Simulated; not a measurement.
# Structure of TiO₂

TiO₂ in the trigonal space group P3₁21; a = 5.704 Å and c = 6.263 Å. The picture shows the structure after relaxing cell and atoms with PBEsol.

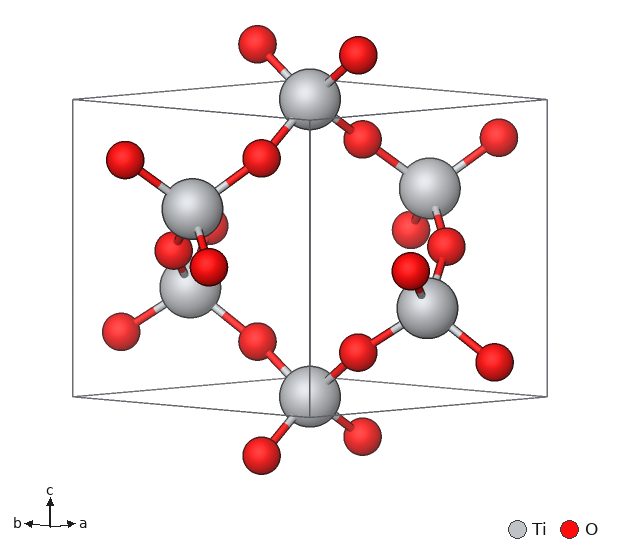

Thin lines mark the conventional cell. Atoms beyond the cell are drawn where they complete the neighbours of those inside.

## Exercises

1. How many O atoms surround each Ti, and how are they arranged?
2. And seen from O: to which atoms is it bound?
3. Which formula do these two numbers give?

## Answers

1. Four O, at the corners of a tetrahedron, 1.81 Å away.
2. To two Ti.
3. Each Ti has 4 bonds to O and each O has 2 to Ti, so there are 4/2 = 2 O for each Ti: TiO₂.

TiO₂ normally takes another structure (P4₂/mnm).

Cost of the run (cell relaxation, PBEsol, TiO2, 9 atoms, k-mesh 6×6×4, cutoff 600 eV): 14 s of wall time on 8 threads of Arm Neoverse V1, shared host.
